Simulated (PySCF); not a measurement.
# 1,3,5-trifluorobenzene (C₆H₃F₃): NMR shifts in gas and solvents

Aim: compute the NMR shifts of 1,3,5-trifluorobenzene (C₆H₃F₃) (`Fc1cc(F)cc(F)c1`), and see what a dielectric continuum does where one was used.

The runs use PySCF 2.14.0, with density-fitted response routines of our own; the level of theory stands in each step. All values are computed, except where a source is named. Atoms count from 0, in the outputs and in this text.

**Experimental background.**

G. Saielli, R. Bini, A. Bagno, Computational 19F NMR. 2. Organic compounds, RSC Adv. 2014, ESI (exp. from Berger-Braun-Kalinowski 1994 and Everett 1995) reports: 19F shift of F0, F4, F7 against CFCl3 (phase not stated) -108 ppm.

The runs below are set against these values where they give the same quantity.

**1. The molecule as given**

12 atoms, charge 0, multiplicity 1; geometry from: GFN2-xTB. The atoms were then displaced at random by about 0.01 Å, so the start is not that level's minimum.

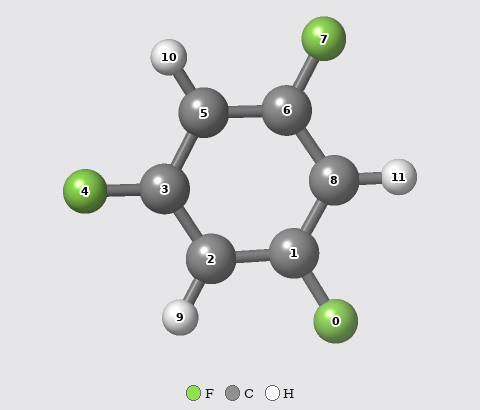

As it starts; fluorine green, carbon grey, hydrogen white, atoms numbered; sticks join atoms by distance.

**2. Relaxing the molecule at PBE0-D3(BJ)/def2-TZVP**

Job settings and geometry (Å):

```
{"job": {"xc": "PBE0", "basis": "def2-TZVP", "d3": "d3bj", "grid": 2, "shake": 0.01, "kind": "geom"}, "charge": 0, "multiplicity": 1}
F     -0.340260     2.648900     0.212020
C     -0.187590     1.345790     0.101450
C      1.088760     0.851220     0.050040
C      1.297520    -0.515050    -0.053180
F      2.500890    -1.032280    -0.104780
C      0.182850    -1.378480    -0.115300
C     -1.071970    -0.834550    -0.061450
F     -2.126880    -1.644240    -0.123050
C     -1.296900     0.535700     0.065390
H      1.959030     1.507270     0.117160
H      0.320000    -2.450500    -0.188830
H     -2.285770     0.937950     0.091500
```

On the command line:

```console
$ OMP_NUM_THREADS=1 python probes_run.py task.json out
```

One launch serves the whole session: the jobs run in the order shown.

What it wrote:

```text
step   0  E = -529.62975720  max force = 0.047808
step   1  E = -529.62474927  max force = 0.030541
step   2  E = -529.62849815  max force = 0.022210
step   3  E = -529.63212453  max force = 0.006117
step   4  E = -529.63260351  max force = 0.002746
step   5  E = -529.63264905  max force = 0.002839
step   6  E = -529.63274971  max force = 0.000648
step   7  E = -529.63274874  max force = 0.000617
step   8  E = -529.63275330  max force = 0.000121
optimisation converged
```

It took 5.6 min on 1 thread of Arm Neoverse V2, shared host; peak memory 1.7 GiB.

Step by step: (the energy doesn't fall at every step)

```csv
step,energy from step 0 (eV),largest force component (eV/Å)
0,0.0000,2.4584
1,0.1363,1.5705
2,0.0343,1.1421
3,-0.0644,0.3145
4,-0.0775,0.1412
5,-0.0787,0.1460
6,-0.0814,0.0333
7,-0.0814,0.0317
8,-0.0815,0.0062
```

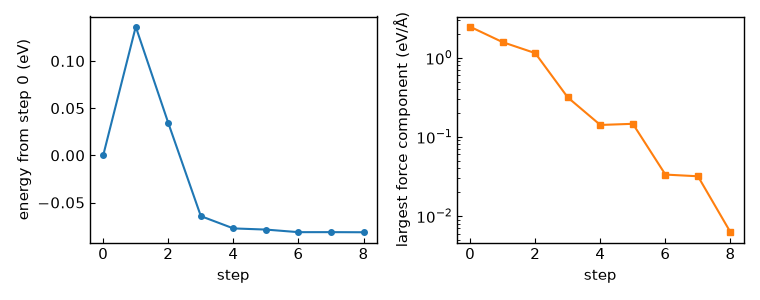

Energy and force, step by step.

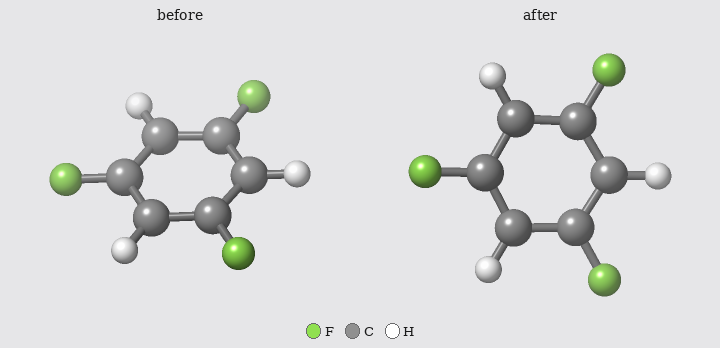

Before and after, at one scale.

Distances of close pairs at the start and the end, largest changes first:

```csv
bond,before (Å),after (Å),change (Å)
C3–C5,1.411,1.382,-0.030
C3–F4,1.311,1.333,+0.023
F0–C1,1.317,1.333,+0.017
C5–C6,1.369,1.382,+0.013
C8–H11,1.068,1.081,+0.013
C6–C8,1.394,1.382,-0.013
C1–C2,1.370,1.382,+0.012
C2–H9,1.092,1.081,-0.011
```

The next job starts from the end point, and lists it.

```
                         at the end point                value
  point group (found at 0.08 Å tolerance)                  D3h
rotational constants (GHz, main isotopes)  1.775, 1.774, 0.887
                        dipole moment (D)                 0.00
```

**3. Shielding tensors: PBE0/pcSseg-2**

Job settings and geometry (Å):

```
{"job": {"kind": "nmr", "xc": "PBE0", "basis": "pcSseg-2"}, "charge": 0, "multiplicity": 1}
F     -0.635325     2.333836    -1.174064
C     -0.318382     1.176908    -0.591852
C      0.883014     0.579892    -0.923123
C      1.179641    -0.617841    -0.301293
F      2.331142    -1.220598    -0.599130
C      0.338433    -1.219808     0.614739
C     -0.846421    -0.568143     0.899125
F     -1.681165    -1.121857     1.778963
C     -1.206787     0.630899     0.314675
H      1.559620     1.028748    -1.636692
H      0.595197    -2.157688     1.086896
H     -2.140640     1.119125     0.555642
```

Method: GIAO PBE0/pcSseg-2 NMR shielding, non-relativistic, gas phase.

What it wrote:

```text
coarse grid: 11640 points
cycle   1  E = -529.5295824097  dE =  1.769e+00  |g| = 7.464e-01  |ddm| = 3.345e+00
cycle   2  E = -529.4673650237  dE =  6.222e-02  |g| = 9.995e-01  |ddm| = 1.146e+00
cycle   3  E = -529.6175262291  dE = -1.502e-01  |g| = 1.165e-01  |ddm| = 6.778e-01
cycle   4  E = -529.6197835653  dE = -2.257e-03  |g| = 4.200e-02  |ddm| = 9.055e-02
cycle   5  E = -529.6201405496  dE = -3.570e-04  |g| = 1.059e-02  |ddm| = 3.624e-02
cycle   6  E = -529.6201632348  dE = -2.269e-05  |g| = 2.371e-03  |ddm| = 8.877e-03
cycle   7  E = -529.6201643583  dE = -1.123e-06  |g| = 2.232e-04  |ddm| = 1.802e-03
final grid: 118176 points
cycle   8  E = -529.6187892260  dE = -1.095e-04  |g| = 7.232e-03  |ddm| = 5.133e-02
cycle   9  E = -529.6187788757  dE =  1.035e-05  |g| = 1.087e-02  |ddm| = 1.102e-02
cycle  10  E = -529.6188004427  dE = -2.157e-05  |g| = 1.119e-03  |ddm| = 6.607e-03
cycle  11  E = -529.6188006402  dE = -1.975e-07  |g| = 2.715e-04  |ddm| = 1.285e-03
cycle  12  E = -529.6188006525  dE = -1.230e-08  |g| = 5.129e-05  |ddm| = 2.174e-04
cycle  13  E = -529.6188006529  dE = -4.553e-10  |g| = 2.283e-05  |ddm| = 4.837e-05
converged SCF energy = -529.6188006529

GIAO shielding tensors (ppm)
atom      isotropic    diamagn.    paramagn.     s11        s22        s33       span
  0 F      282.647     467.348    -184.701    193.889    283.979    370.072    176.182
  1 C        8.472     251.223    -242.751    -78.840     21.548     82.707    161.546
  2 C       79.538     257.575    -178.037     16.065     63.126    159.422    143.357
  3 C        8.473     251.231    -242.758    -78.864     21.575     82.710    161.574
  4 F      282.669     467.355    -184.686    193.936    284.042    370.030    176.094
  5 C       79.553     257.576    -178.023     16.087     63.132    159.440    143.353
  6 C        8.486     251.220    -242.734    -78.843     21.571     82.730    161.573
  7 F      282.656     467.351    -184.695    193.948    283.925    370.094    176.146
  8 C       79.517     257.592    -178.074     15.996     63.143    159.413    143.418
  9 H       24.756      30.913      -6.157     21.653     25.074     27.540      5.887
 10 H       24.755      30.903      -6.148     21.653     25.074     27.538      5.885
 11 H       24.752      30.926      -6.174     21.652     25.067     27.537      5.885
```

It took 67 s on 1 thread of Arm Neoverse V2, shared host; peak memory 1.5 GiB.

Shifts follow as δ = σ(reference) − σ, with reference shieldings (ppm) from runs at the same level and on the same kind of geometry: 1H TMS 31.52, 13C TMS 186.0, 19F CFCl3 174.3. The references are single molecules in the gas phase, so shifts against H2O, NH3, PH3, H3PO4 or CFCl3 are not on the usual liquid scales and can be off by tens of ppm. Atoms listed in one row are averaged.

```
       atoms                       environment  σ (ppm)  δ (ppm)  measured
  C1, C3, C6  aromatic carbon bearing fluorine      8.5    177.6         –
  C2, C5, C8                       aromatic CH     79.5    106.5         –
H9, H10, H11        hydrogen on an aromatic CH    24.75     6.77         –
  F0, F4, F7                     aryl fluorine    282.7   -108.3    -108.0
```

Measured data from: G. Saielli, R. Bini, A. Bagno, Computational 19F NMR. 2. Organic compounds, RSC Adv. 2014, ESI (exp. from Berger-Braun-Kalinowski 1994 and Everett 1995), against CFCl3.

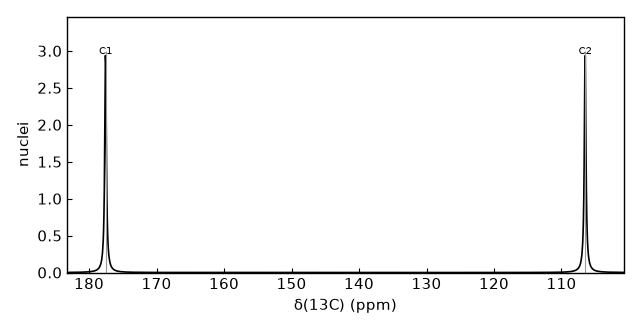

13C lines at the computed shifts, without couplings. Lines are broadened to a width of 0.28 ppm (Lorentzian).

The run also stored atomic charges by several schemes (e):

```csv
atoms,Mulliken,IAO,Hirshfeld,ESP fit
"F0, F4, F7",-0.26,-0.26,-0.08,-0.21
"C1, C3, C6",0.38,0.33,0.10,0.58
"C2, C5, C8",-0.17,-0.25,-0.09,-0.63
```

Mulliken charges:

```
atom  value (e)
  F0      -0.26
  C1       0.38
  C2      -0.17
  C3       0.38
  F4      -0.26
  C5      -0.17
  C6       0.38
  F7      -0.26
  C8      -0.17
  H9       0.05
 H10       0.05
 H11       0.05
```

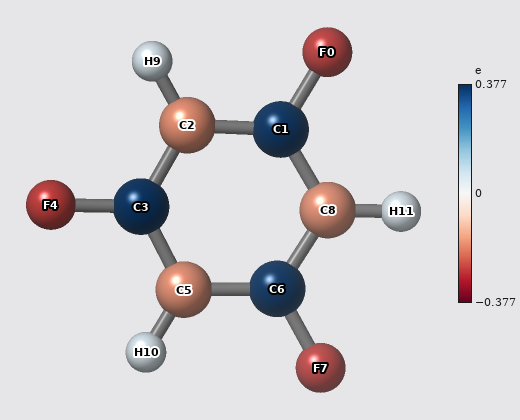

Mulliken charges, as colours on the atoms.

Mayer bond orders: F0–C1 0.83, C1–C2 1.42, C2–C3 1.42, C3–F4 0.83, C3–C5 1.42, C5–C6 1.42, C6–F7 0.83, C6–C8 1.42, C8–C1 1.42.

Ring of atoms C1, C2, C3, C5, C6, C8: NICS(0) -13.0, NICS(1) -9.7, NICS(1)zz -25.1 ppm (means of both faces).

Orbitals, density, ELF and potential are computed afterwards from the orbital file.

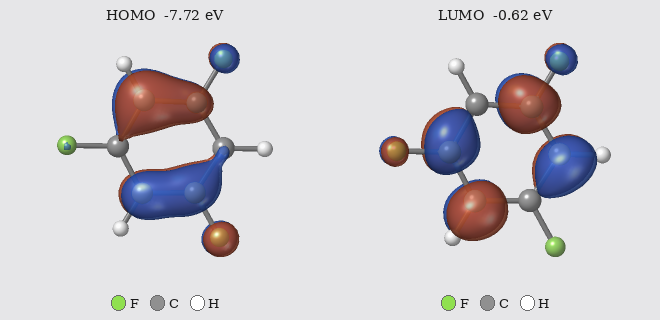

PBE0/pcSseg-2 orbitals near the gap, drawn at the value that encloses 70 % of each; the two colours are the two signs.

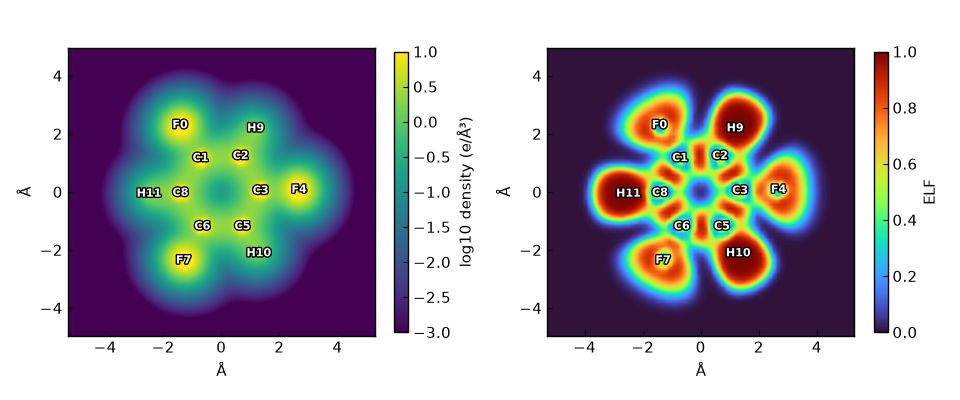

Density (left) and ELF (right) in a plane through or near 12 of the atoms.

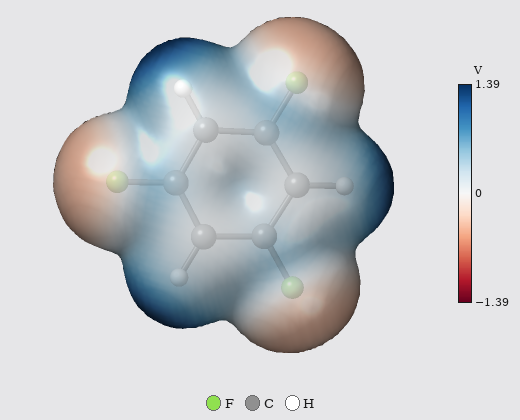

The potential that a unit positive charge feels on the 0.002 e/bohr³ surface, from -0.44 V near F0 to 1.39 V near H11.

**4. Shielding tensors: KT3/pcSseg-2**

The job, as its differences from that of step 3:

```diff
@@ -1,2 +1,2 @@
-{"job": {"kind": "nmr", "xc": "PBE0", "basis": "pcSseg-2"}, "charge": 0, "multiplicity": 1}
+{"job": {"kind": "nmr", "xc": "KT3", "basis": "pcSseg-2", "pop": false}, "charge": 0, "multiplicity": 1}
 F     -0.635325     2.333836    -1.174064
```

Level: GIAO KT3/pcSseg-2 NMR shielding, non-relativistic, gas phase.

What it wrote:

```text
coarse grid: 11640 points
cycle   1  E = -537.3259622928  dE =  1.561e+00  |g| = 9.926e-01  |ddm| = 3.707e+00
cycle   2  E = -537.0264146918  dE =  2.995e-01  |g| = 1.708e+00  |ddm| = 2.646e+00
cycle   3  E = -537.4652327407  dE = -4.388e-01  |g| = 2.649e-01  |ddm| = 1.970e+00
cycle   4  E = -537.4798405500  dE = -1.461e-02  |g| = 6.909e-02  |ddm| = 2.243e-01
cycle   5  E = -537.4807900014  dE = -9.495e-04  |g| = 2.677e-02  |ddm| = 6.204e-02
cycle   6  E = -537.4809670226  dE = -1.770e-04  |g| = 4.535e-03  |ddm| = 2.689e-02
cycle   7  E = -537.4809710363  dE = -4.014e-06  |g| = 3.133e-04  |ddm| = 3.005e-03
final grid: 118176 points
cycle   8  E = -537.4832455624  dE = -4.898e-04  |g| = 3.312e-02  |ddm| = 3.371e-01
cycle   9  E = -537.4827503164  dE =  4.952e-04  |g| = 6.474e-02  |ddm| = 6.775e-02
cycle  10  E = -537.4833950161  dE = -6.447e-04  |g| = 3.933e-03  |ddm| = 4.686e-02
cycle  11  E = -537.4833986269  dE = -3.611e-06  |g| = 8.079e-04  |ddm| = 3.385e-03
cycle  12  E = -537.4833987386  dE = -1.117e-07  |g| = 3.173e-04  |ddm| = 8.781e-04
cycle  13  E = -537.4833987627  dE = -2.413e-08  |g| = 4.955e-05  |ddm| = 2.544e-04
cycle  14  E = -537.4833987632  dE = -4.942e-10  |g| = 1.152e-05  |ddm| = 4.986e-05
converged SCF energy = -537.4833987632

GIAO shielding tensors (ppm)
atom      isotropic    diamagn.    paramagn.     s11        s22        s33       span
  0 F      269.772     467.772    -198.000    183.105    275.684    350.526    167.421
  1 C       16.848     254.030    -237.182    -55.240     25.487     80.297    135.538
  2 C       86.689     260.116    -173.427     30.291     73.723    156.053    125.762
  3 C       16.850     254.035    -237.185    -55.263     25.512     80.301    135.564
  4 F      269.786     467.756    -197.971    183.141    275.739    350.477    167.336
  5 C       86.705     260.114    -173.410     30.312     73.731    156.070    125.758
  6 C       16.862     254.026    -237.164    -55.245     25.509     80.322    135.567
  7 F      269.781     467.766    -197.985    183.163    275.627    350.554    167.391
  8 C       86.672     260.137    -173.465     30.230     73.741    156.046    125.816
  9 H       25.120      30.300      -5.180     22.263     25.571     27.527      5.264
 10 H       25.120      30.285      -5.166     22.263     25.571     27.525      5.261
 11 H       25.117      30.319      -5.202     22.262     25.564     27.524      5.263
```

It took 70 s on 1 thread of Arm Neoverse V2, shared host; peak memory 1.3 GiB.

In short: δ C1 166.4, C2 96.5, F0 -124.3, H9 6.51 ppm (means over like atoms).

[end of part 1 of 2]
